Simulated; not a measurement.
Run report: C$_{2}$H$_{6}$AlClO, molecular dynamics (part 1 of 3)

System: C$_{2}$H$_{6}$AlClO, SMILES C[CH2][Al]([OH])[Cl].
Method: RKS PBE-d3bj/def2-SVP.

The geometry comes from this level: PBE0-D4/def2-TZVP. Figures and captions count atoms from 1; the log counts them from 0 in places.

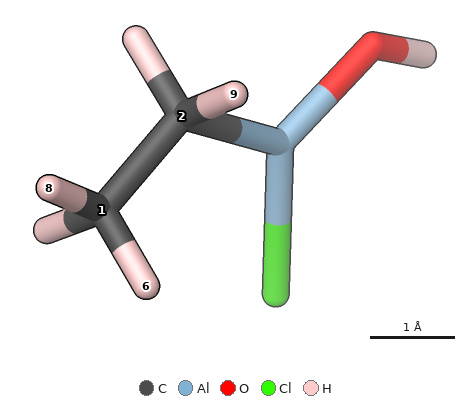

Figure 1. The structure as given in the input (stick view, seen at a tilt; atoms are numbered from 1 in the order of the input). Sticks mark near contacts. Bond lengths as drawn: Al–C 1.94 Å, Al–Cl 2.11 Å, Al–O 1.69 Å, C–C 1.53 Å, C–H 1.09 to 1.10 Å and H–O 0.96 Å.

## Input
```yaml
crystal:
  periodic: [false, false, false]
  atoms:
    - {symbol: C, position_ang: [-0.715811, -0.198289, -1.511895]}
    - {symbol: C, position_ang: [-0.078889, -0.757513, -0.240853]}
    - {symbol: Al, position_ang: [0.497307, 0.549627, 1.073168]}
    - {symbol: O, position_ang: [1.222561, 0.046449, 2.513844]}
    - {symbol: Cl, position_ang: [0.243281, 2.616258, 0.754337]}
    - {symbol: H, position_ang: [-0.030703, 0.459000, -2.052567]}
    - {symbol: H, position_ang: [-1.608167, 0.392322, -1.291461]}
    - {symbol: H, position_ang: [-1.013083, -0.996368, -2.198053]}
    - {symbol: H, position_ang: [0.794088, -1.375261, -0.485252]}
    - {symbol: H, position_ang: [-0.768184, -1.442889, 0.267697]}
    - {symbol: H, position_ang: [1.523102, 0.649763, 3.191637]}
basis:
  gaussian: {orbitals: def2-SVP}
hamiltonian: {xc: {name: PBE}, dispersion: d3bj}
md: {timestep: 2 fs, n_steps: 50, ensemble: nvt_nose_hoover, temperature: 300, initial_velocities: maxwell_boltzmann, seed: 172}
```

Machine: 4 threads of Arm Neoverse V2, 23 GiB of memory available, shared host.

Command:
```bash
dft run in.yaml --threads 4 --pin off --events-out ev --progress --plain --max-ram 10444MiB
```

## The program's output
```
Functional definition: PBE
  name "PBE"
  cite "Perdew, Burke & Ernzerhof, Phys. Rev. Lett. 77, 3865 (1996) doi:10.1103/PhysRevLett.77.3865"
  parent pbe
  parameter kappa = 0.804
  parameter beta = 0.06672455060314922
  exchange = pbe_x(kappa = kappa, mu = beta*pi^2/3)
  correlation = pbe_c(beta = beta)
1195 factors; their error is unknown
mean field evaluation 1: about -23302.8635 eV, gradient 8.5e1 eV
mean field evaluation 2: about -23237.5887 eV, gradient 1.8e2 eV
mean field evaluation 4: about -23318.2856 eV, gradient 1.5e1 eV
mean field evaluation 8: about -23318.7802 eV, gradient 7.7e-2 eV
mean field evaluation 16: about -23318.7241 eV, gradient 2.4e-5 eV
mean field -23318.72411348 eV, -856.9473051715 hartree, gradient 2.4e-5 eV, S^2 0.000000; 0 other end points of the search recorded, 0 dependent functions left out
the calculation of the forces begins
reference -23318.72415187 eV, -856.9473065824 hartree; 28, 28 occupied and 80, 80 virtual orbitals, 1195 factors
md step     0: t =     0.00 fs  T =   300.0 K  F+E_penalty+E_count = -23318.94702698 eV  E_kin = 0.349002 eV  conserved = -23318.59802498 eV  (28 SCF iters)
these checks for a lower state are left out or cut short: starts, cluster_reference, orbital_swaps, neighbouring_geometries, increment
1195 factors; their error is unknown
mean field -23318.61229744 eV, -856.9431960079 hartree, gradient 1.5e-5 eV, S^2 0.000000; 0 other end points of the search recorded, 0 dependent functions left out
the calculation of the forces begins
reference -23318.61233584 eV, -856.9431974189 hartree; 28, 28 occupied and 80, 80 virtual orbitals, 1195 factors
md step     1: t =     2.00 fs  T =   230.7 K  F+E_penalty+E_count = -23318.83491034 eV  E_kin = 0.268417 eV  conserved = -23318.56649983 eV  (30 SCF iters, 3 dispersion substeps)
[... from here on the SCF iterations and repeated set-up lines of each step are left out, up to the last step ...]
md step     2: t =     4.00 fs  T =   185.7 K  F+E_penalty+E_count = -23318.78785179 eV  E_kin = 0.215996 eV  conserved = -23318.57190900 eV  (30 SCF iters, 3 dispersion substeps)
md step     3: t =     6.00 fs  T =   186.3 K  F+E_penalty+E_count = -23318.80054338 eV  E_kin = 0.216674 eV  conserved = -23318.58402824 eV  (30 SCF iters, 3 dispersion substeps)
md step     4: t =     8.00 fs  T =   133.8 K  F+E_penalty+E_count = -23318.71562769 eV  E_kin = 0.155708 eV  conserved = -23318.56022703 eV  (30 SCF iters, 3 dispersion substeps)
md step     5: t =    10.00 fs  T =   179.2 K  F+E_penalty+E_count = -23318.80093429 eV  E_kin = 0.208483 eV  conserved = -23318.59298363 eV  (30 SCF iters, 3 dispersion substeps)
md step     6: t =    12.00 fs  T =   164.7 K  F+E_penalty+E_count = -23318.76014592 eV  E_kin = 0.191558 eV  conserved = -23318.56943347 eV  (31 SCF iters, 3 dispersion substeps)
md step     7: t =    14.00 fs  T =   146.4 K  F+E_penalty+E_count = -23318.74668478 eV  E_kin = 0.170272 eV  conserved = -23318.57760716 eV  (31 SCF iters, 3 dispersion substeps)
md step     8: t =    16.00 fs  T =   162.0 K  F+E_penalty+E_count = -23318.76338492 eV  E_kin = 0.188494 eV  conserved = -23318.57650626 eV  (31 SCF iters, 3 dispersion substeps)
md step     9: t =    18.00 fs  T =   149.8 K  F+E_penalty+E_count = -23318.74877156 eV  E_kin = 0.174306 eV  conserved = -23318.57657414 eV  (31 SCF iters, 3 dispersion substeps)
md step    10: t =    20.00 fs  T =   175.5 K  F+E_penalty+E_count = -23318.77653563 eV  E_kin = 0.204193 eV  conserved = -23318.57504328 eV  (31 SCF iters, 3 dispersion substeps)
md step    11: t =    22.00 fs  T =   201.6 K  F+E_penalty+E_count = -23318.81367218 eV  E_kin = 0.234580 eV  conserved = -23318.58255514 eV  (30 SCF iters, 3 dispersion substeps)
md step    12: t =    24.00 fs  T =   162.7 K  F+E_penalty+E_count = -23318.75732667 eV  E_kin = 0.189264 eV  conserved = -23318.57232193 eV  (30 SCF iters, 3 dispersion substeps)
md step    13: t =    26.00 fs  T =   151.5 K  F+E_penalty+E_count = -23318.74783858 eV  E_kin = 0.176226 eV  conserved = -23318.57662780 eV  (31 SCF iters, 3 dispersion substeps)
md step    14: t =    28.00 fs  T =   118.9 K  F+E_penalty+E_count = -23318.70769941 eV  E_kin = 0.138330 eV  conserved = -23318.57510046 eV  (31 SCF iters, 3 dispersion substeps)
md step    15: t =    30.00 fs  T =   129.0 K  F+E_penalty+E_count = -23318.71105612 eV  E_kin = 0.150050 eV  conserved = -23318.56746687 eV  (31 SCF iters, 3 dispersion substeps)
md step    16: t =    32.00 fs  T =   170.7 K  F+E_penalty+E_count = -23318.77352174 eV  E_kin = 0.198572 eV  conserved = -23318.58237708 eV  (31 SCF iters, 3 dispersion substeps)
md step    17: t =    34.00 fs  T =   170.7 K  F+E_penalty+E_count = -23318.76380629 eV  E_kin = 0.198638 eV  conserved = -23318.57377138 eV  (31 SCF iters, 3 dispersion substeps)
md step    18: t =    36.00 fs  T =   175.4 K  F+E_penalty+E_count = -23318.76888269 eV  E_kin = 0.204026 eV  conserved = -23318.57472917 eV  (29 SCF iters, 3 dispersion substeps)
md step    19: t =    38.00 fs  T =   149.1 K  F+E_penalty+E_count = -23318.73962336 eV  E_kin = 0.173443 eV  conserved = -23318.57731202 eV  (30 SCF iters, 3 dispersion substeps)
md step    20: t =    40.00 fs  T =   121.3 K  F+E_penalty+E_count = -23318.69286465 eV  E_kin = 0.141099 eV  conserved = -23318.56401634 eV  (31 SCF iters, 3 dispersion substeps)
md step    21: t =    42.00 fs  T =   137.4 K  F+E_penalty+E_count = -23318.73299431 eV  E_kin = 0.159879 eV  conserved = -23318.58651607 eV  (30 SCF iters, 3 dispersion substeps)
md step    22: t =    44.00 fs  T =   132.6 K  F+E_penalty+E_count = -23318.70304901 eV  E_kin = 0.154258 eV  conserved = -23318.56346716 eV  (31 SCF iters, 3 dispersion substeps)
md step    23: t =    46.00 fs  T =   168.5 K  F+E_penalty+E_count = -23318.75748917 eV  E_kin = 0.196080 eV  conserved = -23318.57759621 eV  (31 SCF iters, 3 dispersion substeps)
md step    24: t =    48.00 fs  T =   172.1 K  F+E_penalty+E_count = -23318.75699206 eV  E_kin = 0.200227 eV  conserved = -23318.57474048 eV  (30 SCF iters, 3 dispersion substeps)
md step    25: t =    50.00 fs  T =   175.5 K  F+E_penalty+E_count = -23318.75039418 eV  E_kin = 0.204215 eV  conserved = -23318.56606007 eV  (30 SCF iters, 3 dispersion substeps)
md step    26: t =    52.00 fs  T =   215.9 K  F+E_penalty+E_count = -23318.81876542 eV  E_kin = 0.251111 eV  conserved = -23318.58976802 eV  (30 SCF iters, 3 dispersion substeps)
md step    27: t =    54.00 fs  T =   209.7 K  F+E_penalty+E_count = -23318.77328580 eV  E_kin = 0.243942 eV  conserved = -23318.55395610 eV  (30 SCF iters, 3 dispersion substeps)
md step    28: t =    56.00 fs  T =   258.3 K  F+E_penalty+E_count = -23318.86168377 eV  E_kin = 0.300456 eV  conserved = -23318.58866548 eV  (30 SCF iters, 3 dispersion substeps)
md step    29: t =    58.00 fs  T =   228.7 K  F+E_penalty+E_count = -23318.80176786 eV  E_kin = 0.266107 eV  conserved = -23318.56609240 eV  (31 SCF iters, 3 dispersion substeps)
md step    30: t =    60.00 fs  T =   209.6 K  F+E_penalty+E_count = -23318.78662294 eV  E_kin = 0.243801 eV  conserved = -23318.57600802 eV  (30 SCF iters, 3 dispersion substeps)
md step    31: t =    62.00 fs  T =   186.8 K  F+E_penalty+E_count = -23318.75549452 eV  E_kin = 0.217322 eV  conserved = -23318.57391780 eV  (30 SCF iters, 3 dispersion substeps)
md step    32: t =    64.00 fs  T =   145.2 K  F+E_penalty+E_count = -23318.69178180 eV  E_kin = 0.168963 eV  conserved = -23318.56077526 eV  (31 SCF iters, 3 dispersion substeps)
md step    33: t =    66.00 fs  T =   174.1 K  F+E_penalty+E_count = -23318.74335027 eV  E_kin = 0.202513 eV  conserved = -23318.58100300 eV  (31 SCF iters, 3 dispersion substeps)
md step    34: t =    68.00 fs  T =   184.9 K  F+E_penalty+E_count = -23318.74304773 eV  E_kin = 0.215055 eV  conserved = -23318.57072184 eV  (31 SCF iters, 3 dispersion substeps)
md step    35: t =    70.00 fs  T =   191.7 K  F+E_penalty+E_count = -23318.74496713 eV  E_kin = 0.223045 eV  conserved = -23318.56741466 eV  (30 SCF iters, 3 dispersion substeps)
md step    36: t =    72.00 fs  T =   220.3 K  F+E_penalty+E_count = -23318.78944929 eV  E_kin = 0.256331 eV  conserved = -23318.58170887 eV  (31 SCF iters, 3 dispersion substeps)
md step    37: t =    74.00 fs  T =   168.7 K  F+E_penalty+E_count = -23318.70855457 eV  E_kin = 0.196245 eV  conserved = -23318.56388197 eV  (29 SCF iters, 3 dispersion substeps)
md step    38: t =    76.00 fs  T =   189.4 K  F+E_penalty+E_count = -23318.74956394 eV  E_kin = 0.220334 eV  conserved = -23318.58361694 eV  (28 SCF iters, 3 dispersion substeps)
md step    39: t =    78.00 fs  T =   182.8 K  F+E_penalty+E_count = -23318.72261042 eV  E_kin = 0.212639 eV  conserved = -23318.56734969 eV  (31 SCF iters, 3 dispersion substeps)
md step    40: t =    80.00 fs  T =   179.2 K  F+E_penalty+E_count = -23318.71601700 eV  E_kin = 0.208515 eV  conserved = -23318.56785145 eV  (31 SCF iters, 3 dispersion substeps)
md step    41: t =    82.00 fs  T =   221.3 K  F+E_penalty+E_count = -23318.77410632 eV  E_kin = 0.257462 eV  conserved = -23318.58034689 eV  (30 SCF iters, 3 dispersion substeps)
md step    42: t =    84.00 fs  T =   187.1 K  F+E_penalty+E_count = -23318.72443848 eV  E_kin = 0.217614 eV  conserved = -23318.57398934 eV  (30 SCF iters, 3 dispersion substeps)
md step    43: t =    86.00 fs  T =   196.4 K  F+E_penalty+E_count = -23318.72434498 eV  E_kin = 0.228431 eV  conserved = -23318.56638129 eV  (30 SCF iters, 3 dispersion substeps)
md step    44: t =    88.00 fs  T =   228.2 K  F+E_penalty+E_count = -23318.77292938 eV  E_kin = 0.265522 eV  conserved = -23318.58157659 eV  (31 SCF iters, 3 dispersion substeps)
md step    45: t =    90.00 fs  T =   183.4 K  F+E_penalty+E_count = -23318.68955656 eV  E_kin = 0.213309 eV  conserved = -23318.55403562 eV  (30 SCF iters, 3 dispersion substeps)
md step    46: t =    92.00 fs  T =   252.1 K  F+E_penalty+E_count = -23318.79357763 eV  E_kin = 0.293272 eV  conserved = -23318.58195807 eV  (30 SCF iters, 3 dispersion substeps)
md step    47: t =    94.00 fs  T =   229.0 K  F+E_penalty+E_count = -23318.75645522 eV  E_kin = 0.266380 eV  conserved = -23318.57600551 eV  (31 SCF iters, 3 dispersion substeps)
md step    48: t =    96.00 fs  T =   166.1 K  F+E_penalty+E_count = -23318.65672896 eV  E_kin = 0.193226 eV  conserved = -23318.55295606 eV  (31 SCF iters, 3 dispersion substeps)
md step    49: t =    98.00 fs  T =   169.3 K  F+E_penalty+E_count = -23318.68481025 eV  E_kin = 0.196933 eV  conserved = -23318.58034979 eV  (30 SCF iters, 3 dispersion substeps)
these checks for a lower state are left out or cut short: starts, cluster_reference, orbital_swaps, neighbouring_geometries, increment
1195 factors; their error is unknown
mean field -23318.35855210 eV, -856.9338710385 hartree, gradient 1.4e-5 eV, S^2 0.000000; 0 other end points of the search recorded, 0 dependent functions left out
the calculation of the forces begins
reference -23318.35859091 eV, -856.9338724649 hartree; 28, 28 occupied and 80, 80 virtual orbitals, 1195 factors
1195 factors; their error is unknown
mean field evaluation 416: about -23318.3584 eV, gradient 2.3e-1 eV
mean field -23318.35855210 eV, -856.9338710385 hartree, gradient 1.7e-5 eV, S^2 0.000000; 1 other end points of the search recorded, 0 dependent functions left out
the calculation of the forces begins
reference -23318.35859091 eV, -856.9338724649 hartree; 28, 28 occupied and 80, 80 virtual orbitals, 1195 factors
md step    50: t =   100.00 fs  T =   100.4 K  F+E_penalty+E_count = -23318.57476990 eV  E_kin = 0.116776 eV  conserved = -23318.55291992 eV  (29 SCF iters, 3 dispersion substeps)
```

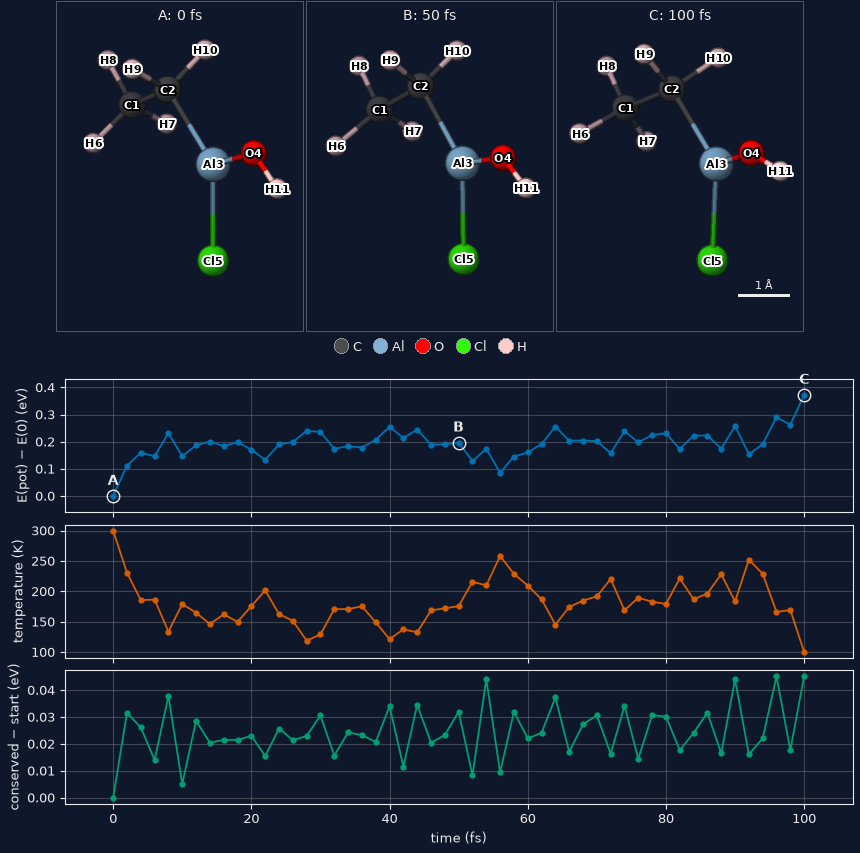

Figure 2. Frames of the molecular dynamics (ball-and-stick, seen at a tilt) above the curves, on which the letters mark them. The trajectory kept here has 51 frames over 100 fs. The temperature starts at 300 K, ranges from 100 to 300 K and averages 194 K over the second half. The potential energy ends 0.372 eV above its first value. The conserved quantity stays within 0.045 eV. After an unweighted best fit of the last frame on the first, the root-mean-square displacement is 0.26 Å, and Cl5 has moved furthest (0.50 Å).

```
Total energy: -23318.57480872 eV, -856.9418183226 hartree
Atom 0 at    -0.615017    -0.152477    -1.599537 Å, force     2.216342    -0.045537    -0.460793 eV/Å
Atom 1 at    -0.219652    -0.732883    -0.226759 Å, force    -0.362228    -1.414458     0.987068 eV/Å
Atom 2 at     0.500661     0.535620     1.153672 Å, force     0.454175    -0.019011     0.222212 eV/Å
Atom 3 at     1.385756    -0.002891     2.556853 Å, force    -0.770936     0.006165    -1.264776 eV/Å
Atom 4 at     0.174217     2.632827     0.697670 Å, force     0.119261    -0.527045     0.292379 eV/Å
Atom 5 at     0.420800     0.153532    -2.066650 Å, force    -1.849078    -0.177733     0.203605 eV/Å
Atom 6 at    -1.294644     0.698239    -1.589211 Å, force    -0.050012     0.828740     0.405802 eV/Å
Atom 7 at    -1.136812    -0.835997    -2.299542 Å, force     0.311991    -0.520568     0.123400 eV/Å
Atom 8 at     0.524542    -1.625339    -0.350706 Å, force    -0.970298     1.165313     0.206212 eV/Å
Atom 9 at    -1.124580    -1.195080     0.346354 Å, force     0.932855     0.405635    -0.750653 eV/Å
Atom 10 at     1.732874     0.227186     3.423489 Å, force    -0.032070     0.298498     0.035544 eV/Å
Dipole moment:     0.031066    -0.277440     0.210400 e Å
```

## Trajectory as extended XYZ (Å, eV, eV/Å), 51 frames, from step=0 to step=50
```
11
Properties=species:S:1:pos:R:3:forces:R:3 step=0 time_fs=0.0 energy=-23318.94703 temperature=300.0
C    -0.7158   -0.1983   -1.5119    0.1470  -0.1291   0.2944
C    -0.0789   -0.7575   -0.2409   -0.0544   0.3666  -0.0802
Al    0.4973    0.5496    1.0732   -0.1981  -0.0008  -0.4102
O     1.2226    0.0464    2.5138    0.0719  -0.6480   0.0842
Cl    0.2433    2.6163    0.7543   -0.0526   0.3545  -0.0724
H    -0.0307    0.4590   -2.0526    0.3348   0.3397  -0.2916
H    -1.6082    0.3923   -1.2915   -0.4590   0.3061   0.0911
H    -1.0131   -0.9964   -2.1981   -0.1604  -0.3894  -0.3667
H     0.7941   -1.3753   -0.4853    0.4426  -0.2966  -0.0841
H    -0.7682   -1.4429    0.2677   -0.3201  -0.3297   0.2826
H     1.5231    0.6498    3.1916    0.2482   0.4268   0.5528
11
Properties=species:S:1:pos:R:3:forces:R:3 step=1 time_fs=2.0 energy=-23318.83491 temperature=230.7
C    -0.6998   -0.1909   -1.5069   -2.1535  -0.8719   0.7133
C    -0.0778   -0.7617   -0.2388   -1.3157  -1.0515   0.5902
Al    0.4980    0.5456    1.0704   -0.3192   0.0612  -0.4616
O     1.2241    0.0439    2.5116    0.5538   0.4061   1.1995
Cl    0.2424    2.6195    0.7551   -0.0327   0.2309  -0.0590
H    -0.0450    0.4461   -2.0371    1.1377   1.2183  -0.9709
H    -1.6476    0.3784   -1.2772    0.6106  -0.0265  -0.0553
H    -1.0612   -0.9773   -2.2052    0.2648  -0.1128  -0.0232
H     0.7885   -1.4002   -0.4760    0.2929  -0.2310  -0.0460
H    -0.8482   -1.4942    0.2580    1.1188   0.9837  -0.4596
H     1.4956    0.7300    3.1677   -0.1575  -0.6064  -0.4274
11
Properties=species:S:1:pos:R:3:forces:R:3 step=2 time_fs=4.0 energy=-23318.78785 temperature=185.7
C    -0.6906   -0.1862   -1.4996   -1.8268  -0.1401  -0.4536
C    -0.0810   -0.7692   -0.2349   -1.0779  -1.6330   0.3975
Al    0.4983    0.5416    1.0670   -0.3599   0.0734  -0.4476
O     1.2269    0.0424    2.5123    0.5470   0.7345   1.2551
Cl    0.2414    2.6230    0.7558   -0.0119   0.1059  -0.0416
H    -0.0157    0.4797   -2.0587    0.0549   0.2103  -0.1087
H    -1.6637    0.3635   -1.2650    0.9821   0.0230  -0.0709
H    -1.0991   -0.9626   -2.2132    0.6489   0.1499   0.2605
H     0.7941   -1.4340   -0.4684   -0.2173   0.1667   0.0776
H    -0.8854   -1.5078    0.2306    1.3924   1.1660  -0.4176
H     1.4620    0.7871    3.1275   -0.1316  -0.8566  -0.4508
11
Properties=species:S:1:pos:R:3:forces:R:3 step=3 time_fs=6.0 energy=-23318.80054 temperature=186.3
C    -0.6874   -0.1820   -1.4938   -0.4078   0.5203  -1.3293
C    -0.0876   -0.7820   -0.2296    0.0497  -0.9011  -0.3176
Al    0.4980    0.5377    1.0629   -0.3403   0.0012  -0.4024
O     1.2311    0.0426    2.5160    0.1391  -0.0949   0.2578
Cl    0.2404    2.6266    0.7565    0.0081  -0.0141  -0.0210
H     0.0158    0.5215   -2.0846   -0.8993  -0.7678   0.7230
H    -1.6422    0.3495   -1.2556    0.4620   0.4400   0.0807
H    -1.1122   -0.9422   -2.2112    0.7216   0.0382   0.1704
H     0.7914   -1.4614   -0.4579   -0.4194   0.3883   0.1045
H    -0.8692   -1.4768    0.1873    0.4398   0.2752   0.2388
H     1.4234    0.8114    3.0700    0.2466   0.1147   0.4951
11
Properties=species:S:1:pos:R:3:forces:R:3 step=4 time_fs=8.0 energy=-23318.71563 temperature=133.8
C    -0.6854   -0.1762   -1.4922    0.6912   0.4314  -1.1112
C    -0.0940   -0.7977   -0.2254    1.6512   1.0767  -1.3088
Al    0.4973    0.5339    1.0582   -0.2967  -0.0886  -0.3236
O     1.2356    0.0426    2.5203   -0.0285  -0.2879  -0.1462
Cl    0.2395    2.6301    0.7571    0.0218  -0.1194  -0.0079
H     0.0127    0.5339   -2.0827   -0.8386  -0.8154   0.7711
H    -1.6030    0.3523   -1.2430   -0.4079   0.8677   0.2606
H    -1.0977   -0.9202   -2.2027    0.4538  -0.3324  -0.1975
H     0.7726   -1.4740   -0.4434   -0.1069   0.2057  -0.0126
H    -0.8362   -1.4352    0.1531   -1.4989  -1.3769   1.2762
H     1.3942    0.8401    3.0314    0.3595   0.4390   0.8000
11
Properties=species:S:1:pos:R:3:forces:R:3 step=5 time_fs=10.0 energy=-23318.80093 temperature=179.2
C    -0.6813   -0.1689   -1.4942   -0.0640  -0.2072   0.0937
C    -0.0952   -0.8100   -0.2255    0.5059   1.1581  -0.8765
Al    0.4961    0.5299    1.0531   -0.2185  -0.1219  -0.1508
O     1.2401    0.0420    2.5243    0.0941   0.9501   0.4098
Cl    0.2385    2.6336    0.7577    0.0250  -0.2085  -0.0062
H    -0.0224    0.5150   -2.0514    0.2549   0.1233   0.0089
H    -1.5794    0.3884   -1.2205   -0.3960   0.5802   0.1198
H    -1.0658   -0.9110   -2.2017    0.0889  -0.4932  -0.4114
H     0.7497   -1.4787   -0.4294    0.4504  -0.2530  -0.1893
H    -0.8606   -1.4463    0.1678   -0.8958  -0.8080   0.9121
H     1.3788    0.8856    3.0234    0.1550  -0.7200   0.0898
```

The run behind this (11 atoms in its input) took 51 s of wall time on 4 threads of Arm Neoverse V2. The machine was shared with other jobs. The program was a development build.
